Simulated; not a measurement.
**Run report: TaN, single-point calculation**

System: TaN (2 atoms in the cell).
Method: DFT PBEsol, scalar-relativistic, plane waves, PAW, spin-polarised.

The structure derives from an entry of the Crystallography Open Database. It belongs to a series of runs on one base structure; here: volume 10.469 Å³/atom. Figures and captions count atoms from 1; the log counts them from 0 in places.

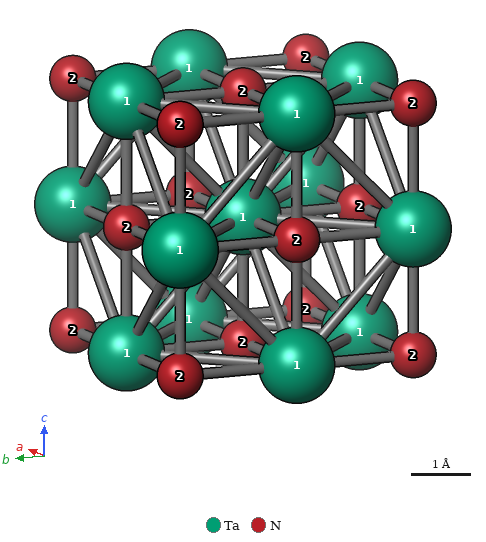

Fig. 1: The structure as given in the input (ball-and-stick view of the cell 4 times as large as that of the calculation, set on its symmetry axes, seen at an oblique angle; atoms are numbered from 1 in the order of the input). An atom can appear more than once, as a periodic image.

The input
```yaml
crystal:
  lattice:
    - [0.0, 2.1875745395, 2.1875745395]
    - [2.1875745395, 0.0, 2.1875745395]
    - [2.1875745395, 2.1875745395, 0.0]
  atoms:
    - { symbol: Ta, position: [0.5, 0.5, 0.5], spin: 0.05 }
    - { symbol: "N", position: [0.0, 0.0, 0.0] }
basis:
  ecutwfc: 420
  ecutrho_ratio: 4
kpoints:
  mp_grid: { grid: [10, 10, 10] }
hamiltonian:
  xc: pbesol
scf:
  occupations: { method: gaussian, width: 0.05 }
output:
  forces: true
  stress: true
  eigenvalues: true
  populations: true
magnetization:
  spin_polarized: true
```

Run on 4 threads of Arm Neoverse V2, 24 GiB of memory available, shared host.

Command:
```bash
dft run input.yaml --threads 4 --pin off --max-ram 8192MiB --backend cpu --events-out ev --progress --plain --runs-dir out
```

Log
```
Engine: dft, aarch64-unknown-linux-gnu
Pseudopotentials: kind: paw
Pseudopotential: Ta, paw, valence charge 13, recommended cutoff 420 eV (normal), Ta.paw
Pseudopotential: N, paw, valence charge 5, recommended cutoff 420 eV (normal), N.paw
Functional definition: PBEsol
  exchange = pbesol_x
  correlation = pbesol_c
Crystal: 2 atoms, lattice volume = 20.937 Å³
Basis set: ecut = 420 eV, 411 PW (Γ), exchange–correlation on 48×48×48 points (8 copies of the dense FFT grid, shifted against one another)
Bands: 14, of which v1, the nominal top of the filled ones, is band 9 counted from 1 (8 counted from 0)
Symmetry: 48 space group operations
Space group: Fm-3m (ITA 225), of the structure as read, at distance tolerance 2.8e-5 Å
Magnetic group: BNS 225.116 (UNI 1618), of the structure as read, at distance tolerance 2.8e-5 Å
k-points: 47 of 1000
Non-local potential: Ta, projectors of the file, l = 0: 3, l = 1: 2, l = 2: 2, l = 3: 1
Non-local potential: N, projectors of the file, l = 0: 2, l = 1: 2, l = 2: 1
PAW form: soft (Blöchl's): semilocal exchange-correlation on the pseudo side does not see the compensation charge
PAW frozen core: Ta, regenerated for the run's functional, and the local potential with it (the file was generated under x = pbe(κ = 0.804, μ = 0.2195149727645171), c = pbe(β = 0.06672455060314922))
PAW frozen core: N, regenerated for the run's functional, and the local potential with it (the file was generated under x = pbe(κ = 0.804, μ = 0.2195149727645171), c = pbe(β = 0.06672455060314922))
PAW one-centre angular grid: Ta, 590 points (default); XC on 64 Gauss nodes
PAW one-centre angular grid: N, 110 points (default); XC on 64 Gauss nodes
Initial density: superposition of atomic densities (chi_scale 0.1, normalization cell, long waves kept (reshape's long-wave potential 0.00 eV rms))
Starting moments: Σ|m| = 0.05 μB on 1 of 2 sites
Initial wavefunctions: pseudopotential atomic-orbital guess
Functional: x = pbesol(κ = 0.804, μ = 0.12345679012345678), c = pbesol(β = 0.046)
SCF iter   1: F=—  HF=-10187.207798 eV  |F-HF|=—  |Δ(HF+E_count)|=         —  Δρ=2.67e-2 (↑2.67e-2 ↓2.60e-2)  dr2=5.98e-1  dr2_m=3.34e-4  M=0.006 μB ∫|m|=0.006 μB  β_m=0.30  ethr=3.10e-3  ⟨swp⟩=6.0  Hψ=6502  notcnv=0
Mixer restart at iter 1: flushing history
preconditioner: auto → none  [insulator: Δε(μ)=0.184 eV  Ē_g=12.614 eV  σ=0.050 eV  W_gap=0.65  n_scr=8 (ndim 8)  ℏωp=25.7 eV  f_vac=0.000  D(μ)=0.92/eV (n_scr^D=8)  ε∞_Penn≈5.1]
SCF iter   2: F=—  HF=-10186.993378 eV  |F-HF|=—  |Δ(HF+E_count)|=   2.14e-1  Δρ=1.50e-2 (↑1.50e-2 ↓1.48e-2)  dr2=6.08e-2  dr2_m=1.75e-4  M=0.004 μB ∫|m|=0.005 μB  β_m=0.34  ethr=3.10e-3  ⟨swp⟩=2.0  Hψ=2442  notcnv=0  defer=92
SCF iter   3: F=—  HF=-10187.028501 eV  |F-HF|=—  |Δ(HF+E_count)|=   3.51e-2  Δρ=8.85e-3 (↑8.85e-3 ↓8.82e-3)  dr2=2.07e-2  dr2_m=7.06e-5  M=0.003 μB ∫|m|=0.003 μB  β_m=0.58  ethr=3.38e-4  ⟨swp⟩=1.8  Hψ=1467  notcnv=0  defer=92
SCF iter   4: F=—  HF=-10187.071391 eV  |F-HF|=—  |Δ(HF+E_count)|=   4.29e-2  Δρ=7.33e-4 (↑6.43e-4 ↓7.33e-4)  dr2=3.68e-4  dr2_m=1.38e-6  M=0.001 μB ∫|m|=0.001 μB  β_m=0.67  ethr=1.15e-4  ⟨swp⟩=2.4  Hψ=2139  notcnv=0  defer=92
SCF iter   5: F=—  HF=-10187.072131 eV  |F-HF|=—  |Δ(HF+E_count)|=   7.40e-4  Δρ=1.41e-4 (↑1.20e-4 ↓1.41e-4)  dr2=8.56e-6  dr2_m=1.36e-7  M=0.000 μB ∫|m|=0.000 μB  β_m=0.77  ethr=2.04e-6  ⟨swp⟩=2.0  Hψ=1692  notcnv=0  defer=92
SCF iter   6: F=—  HF=-10187.072169 eV  |F-HF|=—  |Δ(HF+E_count)|=   3.80e-5  Δρ=1.22e-5 (↑9.25e-6 ↓1.22e-5)  dr2=6.09e-8  dr2_m=4.68e-9  M=0.000 μB ∫|m|=0.000 μB  β_m=0.88  ethr=4.76e-8  ⟨swp⟩=2.1  Hψ=1794  notcnv=0  defer=92
SCF iter   7: F=—  HF=-10187.072169 eV  |F-HF|=—  |Δ(HF+E_count)|=   6.86e-8  Δρ=2.25e-6 (↑2.25e-6 ↓1.44e-6)  dr2=2.17e-9  dr2_m=1.85e-10  M=0.000 μB ∫|m|=0.000 μB  β_m=0.85  ethr=3.38e-10  ⟨swp⟩=2.0  Hψ=2095  notcnv=0  defer=92
SCF iter   8: F=—  HF=-10187.072169 eV  |F-HF|=—  |Δ(HF+E_count)|=  8.40e-10  Δρ=5.04e-7 (↑4.01e-7 ↓5.04e-7)  dr2=1.50e-11  dr2_m=2.87e-11  M=0.000 μB ∫|m|=0.000 μB  β_m=0.93  ethr=1.21e-11  ⟨swp⟩=2.1  Hψ=2088  notcnv=0  defer=92
SCF iter   9: F=-10187.072169 eV  HF=-10187.072169 eV  |F-HF|=2.55e-11  |Δ(HF+E_count)|=  2.55e-11  Δρ=2.11e-7 (↑2.11e-7 ↓9.17e-8)  dr2=2.15e-11  dr2_m=1.04e-12  M=0.000 μB ∫|m|=0.000 μB  ethr=1.00e-12  ⟨swp⟩=4.9  Hψ=4364  notcnv=0
SCF 1 converged in 9 iterations: F = -10187.072169 eV  dr2 = 2.15e-11
  greatest PAW one-centre occupation: 1.000 electrons in one spin orbital (limit 2), on the Ta atom at site 0 (counted from 0), in its partial waves of l = 0
```

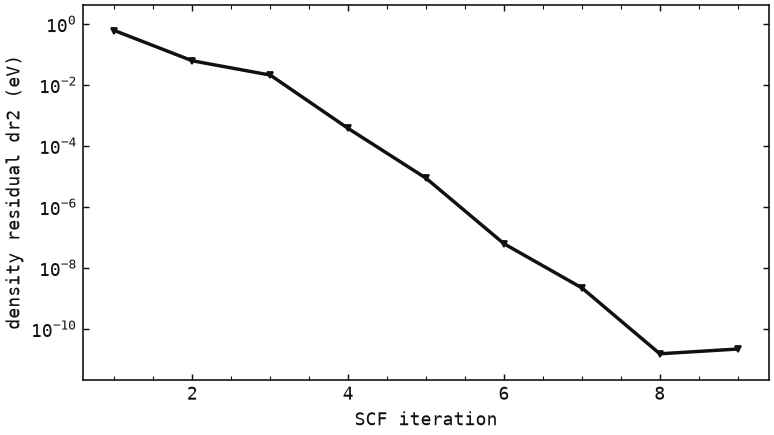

Fig. 2: Convergence of the self-consistent field: density residual dr2 against the SCF iteration. The residual falls almost steadily, with no more than small rises.

```
WARN: the starting moments were not kept: the SCF closed with an absolute magnetisation of 9.4e-7 μB, where they sum to 0.05 μB in size (1 site). That is at most 0.1 of that sum. Measured as dr2_m measures the in/out step, that magnetisation stands 2.1e-13 eV from none, at or under the dr2_threshold of 1.0e-7 eV: it is no larger than a step whose dr2_m would equal this threshold. The system may hold no moment; this SCF shows only that its start led to no more than that. To try another start: raise the starting moments (crystal.atoms[].spin, magnetization.per_species, magnetization.initial_magnetization, or on a non-collinear deck that types none of these the spinor_matrix: blocks that start its atoms; where the total moment is fixed, keep their sum and leave initial_magnetization as it is; typed ones take the place of any that the run laid by itself, positive ones on a crystal's lanthanoids without a Hubbard term where scf.initial_density.shell_occupations: [] is typed) or, if the notice of its spin-set hold's release reads "site moments contracting" or "site moments show no strong build", lengthen the hold (scf.mixing.spin_hold: { on: { confirm: 4 } }). Each may lead to a state that holds a moment. A second SCF, from the converged charge density, with the starting moments and any scf.initial_density.shell_occupations laid on it anew, would have followed, and was not run: the deck does not ask for one (magnetization.retry_lost_moments is false, the default). To let it run, set magnetization.retry_lost_moments: true and run the deck again, where that key's refused combinations let it; where memory then withholds it, that run's warning says so.
SCF converged after 9 iterations
Magnetization: 0.0000 μB (9.0000 up, 9.0000 down)
Absolute magnetization: 0.0000 μB (∫|ρ↑−ρ↓|, with the PAW one-centre terms)
Spin contamination: 0.0000 ħ² per cell (⟨S²⟩ above its minimum at these occupations)
Per-site moments (μB) at R_I (Å): [(2.2131947911956438e-7, 0.90237449754375), (-3.144738684165967e-7, 0.90237449754375)]
Free energy (F): -10187.072169 eV
Harris-Foulkes:  -10187.072169 eV  (|F-HF|=2.55e-11)
Internal energy: -10187.070980 eV  (E = F + TS)
E sigma→0 (E₀):  -10187.071575 eV
Entropy (-TS):   -0.001189 eV (-0.594 meV/atom)
Fermi energy:    21.935600 eV
--- Per-component energies (eV) ---
  E_band       = -40.812927
  E_kinetic    = 501.596068
  E_local      = -574.172163  (includes V_loc(G=0)·N_el)
  E_nonlocal   = 62.951902
  E_hartree    = 193.179280
  E_xc         = -278.432628
  E_vxc        = -282.390675  (∫ρ·V_xc dr)
  E_paw        = -8395.592090  (= ΣΔE_a)
  E_vpaw       = -135.156884  (= ΣTr[D̂ρ^β])
  E_aug_tail   = 0.000239  (compensation charges beyond the density's cutoff)
  E_ewald      = -1696.843333
  E_core_change = 0.241745  (= ΣΔE_core)
  E_smearing   = -0.001189  (= −TS)
  E_closure    = 0.000000  (closes the sum)
  Σ components = -10187.072169   (vs F -10187.072169, Δ=0.00e0)
--- Forces (eV/Å), atoms counted from 1 ---
  atom   1  Ta     0.00000000    -0.00000000    -0.00000000
  atom   2  N     -0.00000000    -0.00000000     0.00000000
  max |Σ_I F_I| component: 3.81e-29 eV/Å
--- Stress (GPa, compression-positive) ---
        0.002344       0.000000       0.000000
        0.000000       0.002344      -0.000000
        0.000000      -0.000000       0.002344
  P = ⅓ Tr σ = 0.0023 GPa (0.023 kbar)
--- Band table (eV; the first three rows and the last of 94) ---
  k-point 0 ↑: bands = ["-47.5013", "-13.7438", "-13.7438", "-13.7438", "2.9912", "18.0688", "18.0688", "18.0688", "19.7255", "19.7255", "19.7255", "21.9338", "21.9338", "23.5571"]
  k-point 1 ↑: bands = ["-47.4955", "-13.8381", "-13.7522", "-13.7522", "3.2389", "16.9389", "17.2927", "17.2927", "20.0948", "20.0948", "20.1792", "22.8827", "22.8827", "24.2550"]
  k-point 2 ↑: bands = ["-47.4801", "-14.0773", "-13.7741", "-13.7741", "3.9148", "15.0784", "16.0657", "16.0657", "20.7424", "20.9284", "20.9284", "24.8230", "24.8230", "25.7116"]
  k-point 46 ↓: bands = ["-47.4196", "-14.3607", "-14.2145", "-14.0726", "4.8786", "14.5784", "15.0489", "15.1385", "20.5643", "22.8424", "25.5638", "25.8687", "26.7080", "31.4499"]
--- Löwdin populations: 2 sites ---
  site symbol       q [e]    m [muB]
     0     Ta     12.2314     0.0000
     1      N      5.6899    -0.0000
  spilling = 0.004370 (of n_electrons = 18.000000)
```

File populations.tsv
```
# site	symbol	l	j	q_up	q_dn
# orbitals = lowdin
# n_electrons = 18.000000
# spilling = 0.004370
0	Ta	0_5S	-	0.975628	0.975628
0	Ta	0_6S	-	0.240715	0.240715
0	Ta	1_5P	-	2.992548	2.992548
0	Ta	2_5D	-	1.906821	1.906821
1	N	0_2S	-	0.726500	0.726500
1	N	1_2P	-	2.118461	2.118462
```

Summary

```csv
quantity,value
outcome,converged
space group (tolerance 0.01 Å),Fm-3m (225)
electrons treated,18
free energy,−10187.0722 eV
Fermi energy,21.936 eV
gap on the k-point mesh,none (metallic)
net moment of the cell,0.00 μB
integrated absolute moment,0.00 μB
pressure,0.00 GPa
largest force (length of the vector),under 0.001 eV/Å
wall time,0.81 s (CPU time 2.4 s)
peak memory,0.27 GiB
```

Remarks

The program warns: some starting moments were not kept. Spin–orbit coupling is left out, which matters for Ta.
